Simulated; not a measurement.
## Run report: SiC20, single-point calculation (part 1 of 2)

SiC20 (slab, 21 atoms in the cell), computed with DFT PBE+D3(BJ), scalar-relativistic, plane waves, PAW, PAW set soft_1, no spin polarisation.

The structure derives from an entry of the Crystallography Open Database. Figures and captions count atoms from 1; the log counts them from 0 in places.

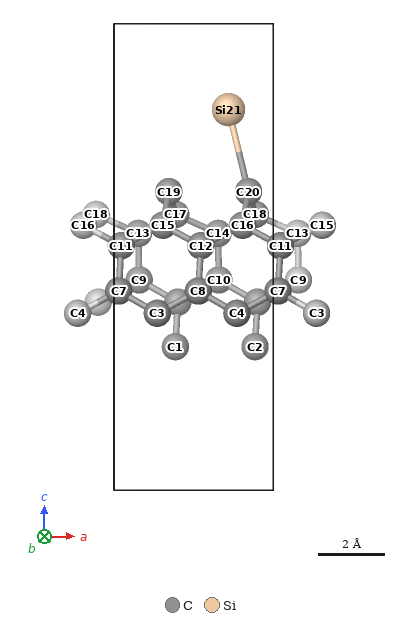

**Figure 1.** The structure (ball-and-stick view of the cell of the calculation, with the vacuum cut short, along the b axis; neighbours outside the cell are drawn fainter; atoms are numbered from 1 in the order of the input).

**Input**
```yaml
crystal:
  lattice:
    - [4.9300510483, 0.0, 0.0]
    - [-1.2325127621, 7.0736882673, 0.0]
    - [0.0, 0.0, 22.1293523549]
  atoms:
    - { symbol: C, position: [0.3858166895, 0.5432667578, 0.1807554029] }
    - { symbol: C, position: [0.8858166895, 0.5432667578, 0.1807554029] }
    - { symbol: C, position: [0.2722014076, 0.0888056305, 0.226740459] }
    - { symbol: C, position: [0.7722014076, 0.0888056305, 0.226740459] }
    - { symbol: C, position: [0.4009962183, 0.6039848731, 0.2420688497] }
    - { symbol: C, position: [0.9009962183, 0.6039848731, 0.2420688497] }
    - { symbol: C, position: [0.0297911243, 0.1191644973, 0.2573972018] }
    - { symbol: C, position: [0.5297911243, 0.1191644973, 0.2573972018] }
    - { symbol: C, position: [0.1585861258, 0.6343445031, 0.2727255152] }
    - { symbol: C, position: [0.6585861258, 0.6343445031, 0.2727255152] }
    - { symbol: C, position: [0.0461074868, 0.1844301691, 0.3199090572] }
    - { symbol: C, position: [0.5461074868, 0.1844301691, 0.3199090572] }
    - { symbol: C, position: [0.1537589873, 0.6150359018, 0.3368154657] }
    - { symbol: C, position: [0.6537589873, 0.6150359018, 0.3368154657] }
    - { symbol: C, position: [0.3084764848, 0.2339064522, 0.3480645378] }
    - { symbol: C, position: [0.8084764848, 0.2339064522, 0.3480645378] }
    - { symbol: C, position: [0.3880568074, 0.5522270554, 0.3629961795] }
    - { symbol: C, position: [0.8880568074, 0.5522270554, 0.3629961795] }
    - { symbol: C, position: [0.3445502047, 0.3782016492, 0.3944694004] }
    - { symbol: C, position: [0.8445502047, 0.3782016492, 0.3944694004] }
    - { symbol: Si, position: [0.7195502047, 0.3782016492, 0.5074415272] }
basis:
  ecutwfc: 420
kpoints:
  mp_grid: { grid: [6, 4, 1] }
hamiltonian:
  xc: pbe
  pseudopotentials: { kind: paw, paw: { folder: soft_1 } }
  dispersion: d3bj
scf:
  occupations: { method: gaussian, width: 0.1 }
output:
  forces: true
  eigenvalues: true
  write_density: true
  write_potential: true
  elf: true
  volumetric_format: npy
efield:
  axis: 3
  dipole_correction: true
  ramp_width: 0.04
```

Machine: 4 threads of Intel Xeon (Sapphire Rapids), 32 GiB of memory available, shared host.

Run as:
```bash
dft run input.yaml --threads 4 --pin off --max-ram 12288MiB --backend cpu --events-out ev --progress --plain --runs-dir out
```

**Log**
```
Engine: dft, x86_64-unknown-linux-gnu
Pseudopotentials: kind: paw
Pseudopotential: C, paw, valence charge 4, recommended cutoff 420 eV (normal), [file]
Pseudopotential: Si, paw, valence charge 4, recommended cutoff 420 eV (normal), [file]
Functional definition: PBE
  parameter kappa = 0.804
  parameter beta = 0.06672455060314922
  exchange = pbe_x(kappa = kappa, mu = beta*pi^2/3)
  correlation = pbe_c(beta = beta)
Crystal: 21 atoms, lattice volume = 771.731 Å³
Basis set: ecut = 420 eV, 15071 PW (Γ), exchange–correlation on 72×96×300 points (8 copies of the dense FFT grid, shifted against one another)
Bands: 63, of which v1, the nominal top of the filled ones, is band 42 counted from 1 (41 counted from 0)
Symmetry: 1 space group operations
Space group: P1 (ITA 1), of the structure as read, at distance tolerance 9.2e-5 Å
k-points: 14 of 24 (time reversal used)
Non-local potential: C, projectors of the file, l = 0: 2, l = 1: 2, l = 2: 1
Non-local potential: Si, projectors of the file, l = 0: 2, l = 1: 2, l = 2: 1
PAW form: soft (Blöchl's): semilocal exchange-correlation on the pseudo side does not see the compensation charge
PAW one-centre angular grid: C, 110 points (default); XC on 64 Gauss nodes
PAW one-centre angular grid: Si, 110 points (default); XC on 64 Gauss nodes
Initial density: superposition of atomic densities (neutral atoms: chi_scale 0, normalization atom)
Initial wavefunctions: pseudopotential atomic-orbital guess
Functional: x = pbe(κ = 0.804, μ = 0.2195149727645171), c = pbe(β = 0.06672455060314922)
SCF iter   1: F=—  HF=-5644.698857 eV  |F-HF|=—  |Δ(HF+E_count)|=         —  Δρ=6.48e-2  dr2=6.74e1  ethr=3.10e-3  p=0.000 e·Å  D=2.13e-8 V/Å  ΔV_dip=-0.00 eV  dr2_dipole=1.43e1  V_vac-E_F(+/−)=7.92/7.92 eV  ⟨swp⟩=10.6  Hψ=5250  notcnv=0  defer=74
efield: sawtooth ramp at fractional position 0.8241 (placed from the atoms, in the widest stretch of the axis that holds none; the zero of the levels goes with the place), width 0.0400; the density the first Hamiltonian is built on has a dipole p = 0.000 e·Å; the dipole correction subtracts the counter field D = 2.13e-8 V/Å, which shifts the + side's vacuum level by -0.00 eV against the − side's; the planar-averaged density in the ramp window peaks in size at 1.6e-7 e/Å³
preconditioner: auto → LDOS  [metal: Δε(μ)=0.034 eV  Ē_g=12.888 eV  σ=0.100 eV  W_gap=0.19  n_scr=90 (ndim 8)  ℏωp=12.1 eV  f_vac=0.616  D(μ)=3.11/eV (n_scr^D=6)  β→1.0]
SCF iter   2: F=—  HF=-6088.609580 eV  |F-HF|=—  |Δ(HF+E_count)|=    4.44e2  Δρ=2.42e-1  dr2=1.77e4  ethr=3.10e-3  p=5.085 e·Å  D=1.19e0 V/Å  ΔV_dip=-26.39 eV  dr2_dipole=1.60e4  V_vac-E_F(+/−)=-9.59/16.80 eV  ⟨swp⟩=33.9  Hψ=26146  notcnv=0  defer=207  recentre
SCF iter   3: F=—  HF=-5641.753876 eV  |F-HF|=—  |Δ(HF+E_count)|=    4.47e2  Δρ=5.69e-2  dr2=5.86e1  ethr=3.10e-3  p=0.021 e·Å  D=4.86e-3 V/Å  ΔV_dip=-0.11 eV  dr2_dipole=1.41e1  V_vac-E_F(+/−)=7.74/7.84 eV  ⟨swp⟩=17.6  Hψ=11969  notcnv=0  defer=162
SCF iter   4: F=—  HF=-5638.583430 eV  |F-HF|=—  |Δ(HF+E_count)|=    3.17e0  Δρ=5.21e-2  dr2=4.71e1  ethr=3.10e-3  p=-0.031 e·Å  D=-7.22e-3 V/Å  ΔV_dip=0.16 eV  dr2_dipole=1.18e1  V_vac-E_F(+/−)=8.02/7.87 eV  ⟨swp⟩=5.9  Hψ=1691  notcnv=0  defer=174
SCF iter   5: F=—  HF=-5633.725579 eV  |F-HF|=—  |Δ(HF+E_count)|=    4.86e0  Δρ=4.70e-2  dr2=9.84e1  ethr=3.10e-3  p=0.023 e·Å  D=5.44e-3 V/Å  ΔV_dip=-0.12 eV  dr2_dipole=2.98e1  V_vac-E_F(+/−)=7.98/8.15 eV  ⟨swp⟩=8.4  Hψ=3408  notcnv=0  defer=167
SCF iter   6: F=—  HF=-5636.400554 eV  |F-HF|=—  |Δ(HF+E_count)|=    2.67e0  Δρ=4.64e-2  dr2=1.34e2  ethr=3.10e-3  p=0.030 e·Å  D=7.06e-3 V/Å  ΔV_dip=-0.16 eV  dr2_dipole=4.32e1  V_vac-E_F(+/−)=8.03/8.24 eV  ⟨swp⟩=5.3  Hψ=2046  notcnv=0  defer=158
SCF iter   7: F=—  HF=-5633.377743 eV  |F-HF|=—  |Δ(HF+E_count)|=    3.02e0  Δρ=4.28e-2  dr2=8.18e1  ethr=3.10e-3  p=0.047 e·Å  D=1.10e-2 V/Å  ΔV_dip=-0.24 eV  dr2_dipole=1.99e1  V_vac-E_F(+/−)=7.39/7.67 eV  ⟨swp⟩=4.3  Hψ=1666  notcnv=0  defer=165
SCF iter   8: F=—  HF=-5631.525646 eV  |F-HF|=—  |Δ(HF+E_count)|=    1.85e0  Δρ=3.80e-2  dr2=4.50e1  ethr=3.10e-3  p=-0.136 e·Å  D=-3.19e-2 V/Å  ΔV_dip=0.71 eV  dr2_dipole=4.76e0  V_vac-E_F(+/−)=8.07/7.41 eV  ⟨swp⟩=4.1  Hψ=1219  notcnv=0  defer=165
SCF iter   9: F=—  HF=-5631.691496 eV  |F-HF|=—  |Δ(HF+E_count)|=   1.66e-1  Δρ=3.92e-2  dr2=7.07e1  ethr=3.10e-3  p=-0.218 e·Å  D=-5.11e-2 V/Å  ΔV_dip=1.13 eV  dr2_dipole=1.68e1  V_vac-E_F(+/−)=8.72/7.64 eV  ⟨swp⟩=1.9  Hψ=891  notcnv=0  defer=159
SCF iter  10: F=—  HF=-5631.076618 eV  |F-HF|=—  |Δ(HF+E_count)|=   6.15e-1  Δρ=3.49e-2  dr2=3.08e1  ethr=3.10e-3  p=-0.003 e·Å  D=-7.09e-4 V/Å  ΔV_dip=0.02 eV  dr2_dipole=8.70e-1  V_vac-E_F(+/−)=7.14/7.15 eV  ⟨swp⟩=4.6  Hψ=1071  notcnv=0  defer=169
SCF iter  11: F=—  HF=-5631.242849 eV  |F-HF|=—  |Δ(HF+E_count)|=   1.66e-1  Δρ=3.44e-2  dr2=3.14e1  ethr=3.10e-3  p=0.178 e·Å  D=4.17e-2 V/Å  ΔV_dip=-0.92 eV  dr2_dipole=1.84e0  V_vac-E_F(+/−)=6.13/7.06 eV  ⟨swp⟩=3.4  Hψ=1142  notcnv=0  defer=157
SCF iter  12: F=—  HF=-5631.310965 eV  |F-HF|=—  |Δ(HF+E_count)|=   6.81e-2  Δρ=2.75e-2  dr2=2.41e1  ethr=3.10e-3  p=0.355 e·Å  D=8.32e-2 V/Å  ΔV_dip=-1.84 eV  dr2_dipole=3.53e0  V_vac-E_F(+/−)=5.13/6.98 eV  ⟨swp⟩=2.4  Hψ=848  notcnv=0  defer=158
SCF iter  13: F=—  HF=-5630.274332 eV  |F-HF|=—  |Δ(HF+E_count)|=    1.04e0  Δρ=1.56e-2  dr2=1.86e1  ethr=3.10e-3  p=0.483 e·Å  D=1.13e-1 V/Å  ΔV_dip=-2.51 eV  dr2_dipole=7.52e0  V_vac-E_F(+/−)=4.53/7.04 eV  ⟨swp⟩=4.9  Hψ=1183  notcnv=0  defer=157
SCF iter  14: F=—  HF=-5629.487264 eV  |F-HF|=—  |Δ(HF+E_count)|=   7.87e-1  Δρ=1.78e-2  dr2=1.80e1  ethr=3.10e-3  p=0.710 e·Å  D=1.67e-1 V/Å  ΔV_dip=-3.69 eV  dr2_dipole=6.34e0  V_vac-E_F(+/−)=3.67/7.35 eV  ⟨swp⟩=4.8  Hψ=1131  notcnv=0  defer=162
SCF iter  15: F=—  HF=-5629.282664 eV  |F-HF|=—  |Δ(HF+E_count)|=   2.05e-1  Δρ=3.06e-3  dr2=1.85e-1  ethr=3.10e-3  p=0.680 e·Å  D=1.59e-1 V/Å  ΔV_dip=-3.53 eV  dr2_dipole=4.40e-2  V_vac-E_F(+/−)=3.79/7.32 eV  ⟨swp⟩=2.1  Hψ=975  notcnv=0  defer=148
SCF iter  16: F=—  HF=-5629.275802 eV  |F-HF|=—  |Δ(HF+E_count)|=   6.86e-3  Δρ=1.67e-3  dr2=2.91e-2  ethr=2.20e-4  p=0.680 e·Å  D=1.59e-1 V/Å  ΔV_dip=-3.53 eV  dr2_dipole=6.19e-4  V_vac-E_F(+/−)=3.82/7.35 eV  ⟨swp⟩=1.6  Hψ=811  notcnv=0  defer=151
SCF iter  17: F=—  HF=-5629.275292 eV  |F-HF|=—  |Δ(HF+E_count)|=   5.09e-4  Δρ=1.22e-3  dr2=5.93e-2  ethr=3.47e-5  p=0.670 e·Å  D=1.57e-1 V/Å  ΔV_dip=-3.48 eV  dr2_dipole=2.21e-2  V_vac-E_F(+/−)=3.86/7.33 eV  ⟨swp⟩=2.5  Hψ=1113  notcnv=0  defer=150  recentre
SCF iter  18: F=—  HF=-5629.274694 eV  |F-HF|=—  |Δ(HF+E_count)|=   5.98e-4  Δρ=4.95e-4  dr2=5.29e-3  ethr=3.47e-5  p=0.671 e·Å  D=1.57e-1 V/Å  ΔV_dip=-3.48 eV  dr2_dipole=1.00e-3  V_vac-E_F(+/−)=3.86/7.34 eV  ⟨swp⟩=1.2  Hψ=749  notcnv=0  defer=150
SCF iter  19: F=—  HF=-5629.276085 eV  |F-HF|=—  |Δ(HF+E_count)|=   1.39e-3  Δρ=1.35e-3  dr2=1.37e-1  ethr=6.30e-6  p=0.666 e·Å  D=1.56e-1 V/Å  ΔV_dip=-3.46 eV  dr2_dipole=5.58e-2  V_vac-E_F(+/−)=3.87/7.32 eV  ⟨swp⟩=1.3  Hψ=774  notcnv=0  defer=149  recentre
SCF iter  20: F=—  HF=-5629.274654 eV  |F-HF|=—  |Δ(HF+E_count)|=   1.43e-3  Δρ=2.67e-4  dr2=5.34e-3  ethr=6.30e-6  p=0.669 e·Å  D=1.57e-1 V/Å  ΔV_dip=-3.47 eV  dr2_dipole=2.09e-3  V_vac-E_F(+/−)=3.87/7.34 eV  ⟨swp⟩=1.3  Hψ=751  notcnv=0  defer=150
SCF iter  21: F=—  HF=-5629.274631 eV  |F-HF|=—  |Δ(HF+E_count)|=   2.28e-5  Δρ=2.06e-4  dr2=2.72e-3  ethr=6.30e-6  p=0.668 e·Å  D=1.57e-1 V/Å  ΔV_dip=-3.47 eV  dr2_dipole=1.11e-3  V_vac-E_F(+/−)=3.87/7.33 eV  ⟨swp⟩=1.1  Hψ=747  notcnv=0  defer=149
SCF iter  22: F=—  HF=-5629.274614 eV  |F-HF|=—  |Δ(HF+E_count)|=   1.73e-5  Δρ=9.80e-5  dr2=5.67e-4  ethr=3.24e-6  p=0.668 e·Å  D=1.57e-1 V/Å  ΔV_dip=-3.47 eV  dr2_dipole=2.24e-4  V_vac-E_F(+/−)=3.87/7.33 eV  ⟨swp⟩=1.0  Hψ=728  notcnv=0  defer=149
SCF iter  23: F=—  HF=-5629.274609 eV  |F-HF|=—  |Δ(HF+E_count)|=   4.19e-6  Δρ=2.23e-5  dr2=1.49e-5  ethr=6.75e-7  p=0.668 e·Å  D=1.57e-1 V/Å  ΔV_dip=-3.47 eV  dr2_dipole=4.77e-6  V_vac-E_F(+/−)=3.87/7.34 eV  ⟨swp⟩=1.0  Hψ=728  notcnv=0  defer=149
SCF iter  24: F=—  HF=-5629.274738 eV  |F-HF|=—  |Δ(HF+E_count)|=   1.28e-4  Δρ=5.97e-6  dr2=1.03e-6  ethr=1.77e-8  p=0.668 e·Å  D=1.57e-1 V/Å  ΔV_dip=-3.47 eV  dr2_dipole=3.04e-7  V_vac-E_F(+/−)=3.87/7.34 eV  ⟨swp⟩=2.1  Hψ=1007  notcnv=0  defer=149
SCF iter  25: F=—  HF=-5629.274738 eV  |F-HF|=—  |Δ(HF+E_count)|=   5.58e-7  Δρ=2.49e-6  dr2=1.06e-7  ethr=1.23e-9  p=0.668 e·Å  D=1.57e-1 V/Å  ΔV_dip=-3.47 eV  dr2_dipole=9.63e-9  V_vac-E_F(+/−)=3.87/7.34 eV  ⟨swp⟩=2.3  Hψ=1152  notcnv=0  defer=149
SCF iter  26: F=-5629.274738 eV  HF=-5629.274738 eV  |F-HF|=6.72e-8  |Δ(HF+E_count)|=   1.03e-7  Δρ=1.12e-6  dr2=1.50e-8  ethr=1.19e-10  p=0.668 e·Å  D=1.57e-1 V/Å  ΔV_dip=-3.47 eV  dr2_dipole=1.76e-11  V_vac-E_F(+/−)=3.87/7.34 eV  ⟨swp⟩=38.4  Hψ=11782  notcnv=0
SCF 1 converged in 26 iterations: F = -5629.274738 eV  dr2 = 1.50e-8
  greatest PAW one-centre occupation: 0.751 electrons in one spin orbital (limit 2), on the Si atom at site 20 (counted from 0), in its partial waves of l = 0
```

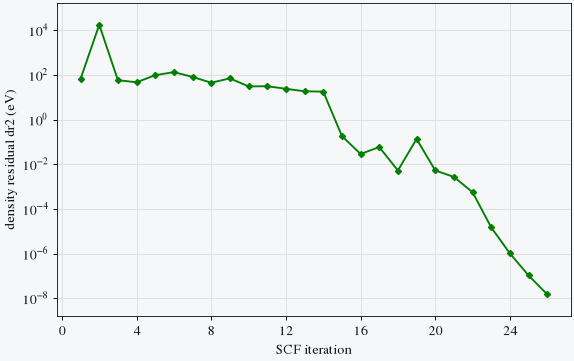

**Figure 2.** Convergence of the self-consistent field: density residual dr2 against the SCF iteration. The residual falls unevenly and jumps up by a factor of two or more 4 times on the way down.

Cost: the PBE+D3(BJ) single point behind this (21 atoms in its input) took 41 s of wall time on 4 threads of Intel Xeon Platinum 8488C (Sapphire Rapids). The machine was shared with other jobs. The program was a development build.
